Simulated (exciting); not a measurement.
# HfN: what the fields show

```cif
data_structure
_symmetry_space_group_name_H-M 'P 1'
_symmetry_Int_Tables_number 1
_cell_length_a 4.9096
_cell_length_b 4.9096
_cell_length_c 4.9096
_cell_angle_alpha 90.000
_cell_angle_beta 90.000
_cell_angle_gamma 90.000
_cell_volume 118.35
loop_
_atom_site_label
_atom_site_type_symbol
_atom_site_fract_x
_atom_site_fract_y
_atom_site_fract_z
_atom_site_occupancy
Hf1 Hf 0.50000 0.50000 0.00000 1
Hf2 Hf 0.00000 0.50000 0.50000 1
Hf3 Hf 0.00000 0.00000 0.00000 1
Hf4 Hf 0.50000 0.00000 0.50000 1
N1 N 0.25000 0.75000 0.25000 1
N2 N 0.75000 0.75000 0.75000 1
N3 N 0.75000 0.25000 0.25000 1
N4 N 0.25000 0.25000 0.75000 1
```

Space group F-43m; a structure from a database of computed crystals, not necessarily the ambient phase.

The calculation used Kohn-Sham DFT of a periodic cell, PBEsol, all-electron LAPW+lo, shipped species files in exciting sodium.

The calculation treats all electrons.

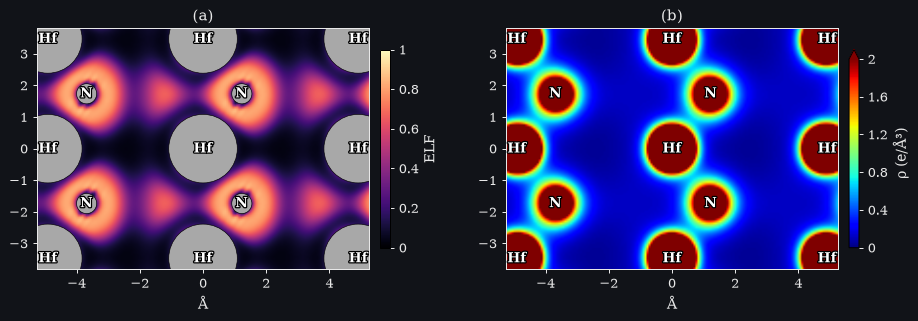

Figure 1. (a) ELF; (b) electron density on the (110) plane of the conventional cell. Grey discs cover the atomic cores in the ELF map.

Interpret the plot.

- The plane passes through Hf and N nuclei.
- Hf–N (2.13 Å): the density is about 0.69 e/Å³ at the midpoint; the ELF peaks at about 0.85 in the valence shell of N, 0.6 Å from its nucleus, and drops to about 0.20 between the two atoms: no shared electron pair shows on this line.
- Between the atoms the lowest density in this plane is 0.04 e/Å³.

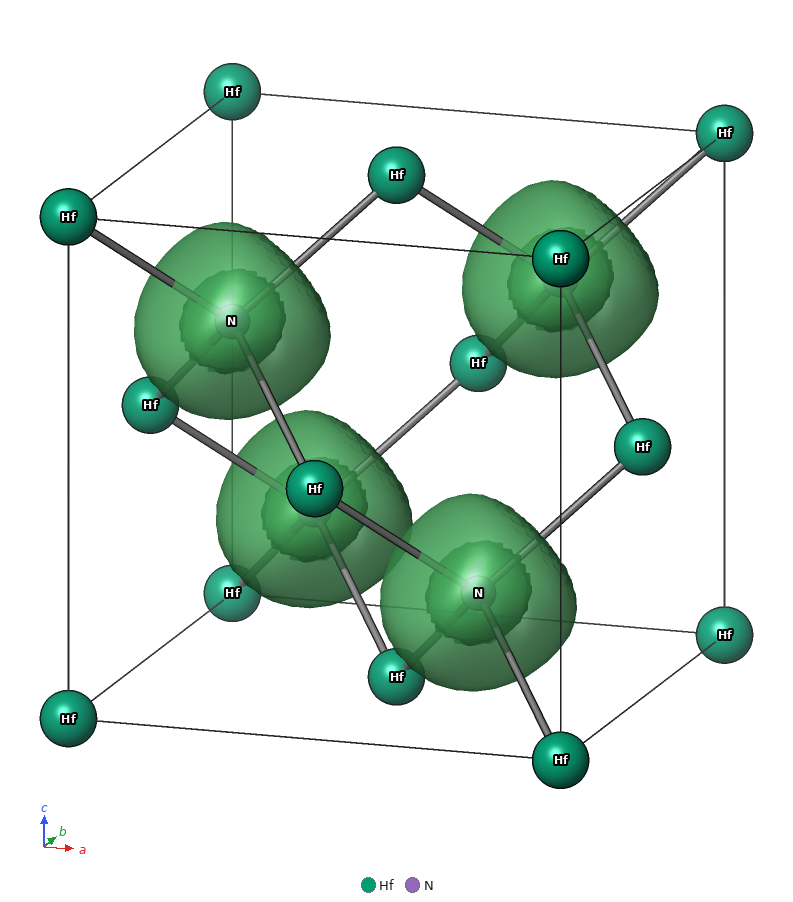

Figure 2. Isosurface of the electron localisation function at 0.7 (green), seen slightly off an axis. Only the valence region is drawn (cores and ρ < 0.01 e/Å³ removed). Sticks mark near contacts.

What do the ELF domains correspond to?

The ELF exceeds this value in four regions wrapped around N (the valence shell of each), counted in one cell of 8 atoms. Any copies at cell faces, edges or corners count once.

Timing: the PBEsol single point behind this (2 atoms in its input) needed 13 min on one thread of Intel Xeon at 2.5 GHz (Skylake/Cascade Lake). Launch command: `OMP_NUM_THREADS=1 exciting_smp`. The host was shared with other jobs, which can slow a run.
